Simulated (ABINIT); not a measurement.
# The band structure of SnF₄

SnF₄, tetragonal, space group I4/mmm (No. 139), with a = 4.050 Å and c = 7.930 Å. The bands below were calculated in ABINIT with the PBEsol functional (a plane-wave cutoff of 1034 eV). Dots are the computed points. Zero is the top of the valence band.

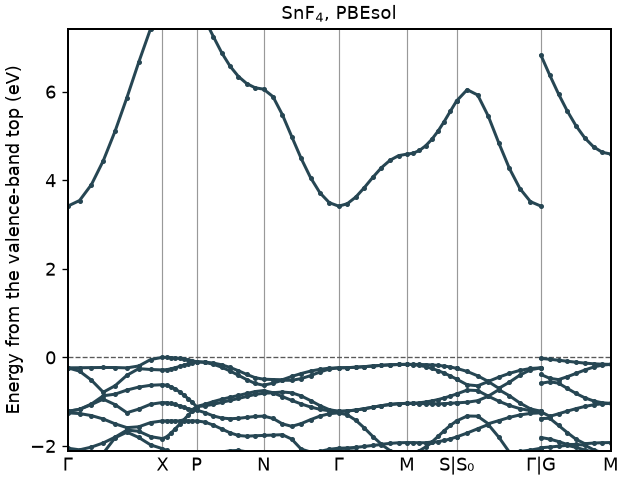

Along this path the valence-band top lies at X and the conduction-band bottom at Γ. That makes an indirect gap of 3.41 eV. Vertical transitions start at 3.65 eV, at Γ. Gaps from PBEsol tend to fall short of measured ones, often by a third or more. The run leaves out spin–orbit coupling, which for Sn splits and shifts bands noticeably.

Measured cost of this study's runs, whether or not they are used above (ABINIT, PBEsol, SnF4, 5 atoms, cutoff 38 Ha), all on 4 MPI ranks of Intel Xeon Platinum 8488C (Sapphire Rapids), shared host:

| run | k-mesh | wall time |
| --- | --- | --- |
| SCF | 8×8×8 | 2.2 min |
| bands | – | 64 s |

Each time is that of one step. Some steps read the files of earlier runs, which need not all be listed here.
